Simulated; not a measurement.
# Which magnetic order has the lowest energy in PbCrO₃?

PbCrO₃, cubic, space group Pm3̄m (No. 221), with a = 4.011 Å. Several collinear patterns were run to self-consistency, and a Heisenberg model was made from the exchange couplings of one of them. Level: PBE+U, with U = 3.5 eV on Cr d.

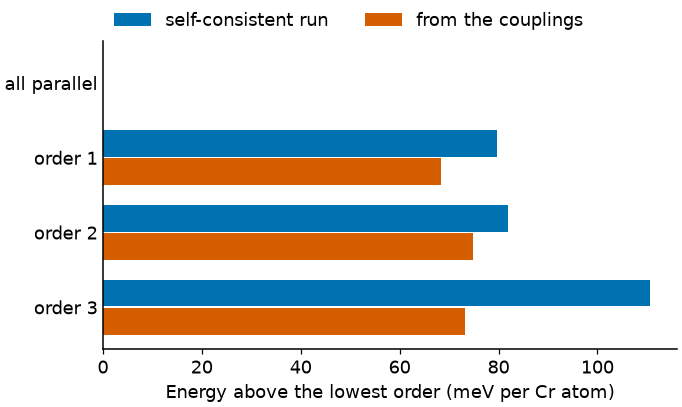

The table tells how many Cr neighbours at a given distance are antiparallel, for the strongest couplings that tell these orders apart (J in meV). Turning one neighbour from parallel to antiparallel adds 2J to the energy per atom. Other couplings, not listed, change the energies by up to 2.79 meV.

| order | of 6 at 4.01 Å (J = 3.94) | of 12 at 5.67 Å (J = 2.19) | of 8 at 6.95 Å (J = 1.44) | self-consistent (meV) | from couplings (meV) |
| --- | --- | --- | --- | --- | --- |
| all parallel | 0 | 0 | 0 | 0.00 | 0.00 |
| order 1 | 4 | 8 | 0 | 79.7 | 68.4 |
| order 2 | 2 | 8 | 8 | 82.0 | 74.7 |
| order 3 | 6 | 0 | 8 | 110.6 | 73.1 |

Of the four collinear orders, the one with all moments parallel is lowest. Order 3 costs the most, 110.6 meV. Other patterns weren't tried. The couplings, taken from small rotations in the lowest state, give these energies only roughly: they are off by up to 37.5 meV. Real samples order antiferromagnetically below about 200 K (arXiv:2410.11649), possibly in a pattern that wasn't tried here. The cell is a computed one from the Materials Project, not a measured one.

Measured cost of the runs behind these results (PBE+U, spin-polarised, CrPbO3, cutoff 420 eV), all on 4 threads of Intel Xeon at 2.60GHz (Ice Lake), shared host:

| run | atoms | k-mesh | wall time |
| --- | --- | --- | --- |
| SCF | 5 | 6×6×6 | 3.2 s |
| SCF | 10 | 6×6×3 | 3.7 s |
| SCF | 10 | 3×6×6 | 2.1 s |
| SCF | 10 | 6×3×6 | 4.1 s |
| SCF, exchange couplings and bands, from a saved state | 5 | 6×6×6 | 34 s |

Each time is that of one step. Some steps read the files of earlier runs, which need not all be listed here.
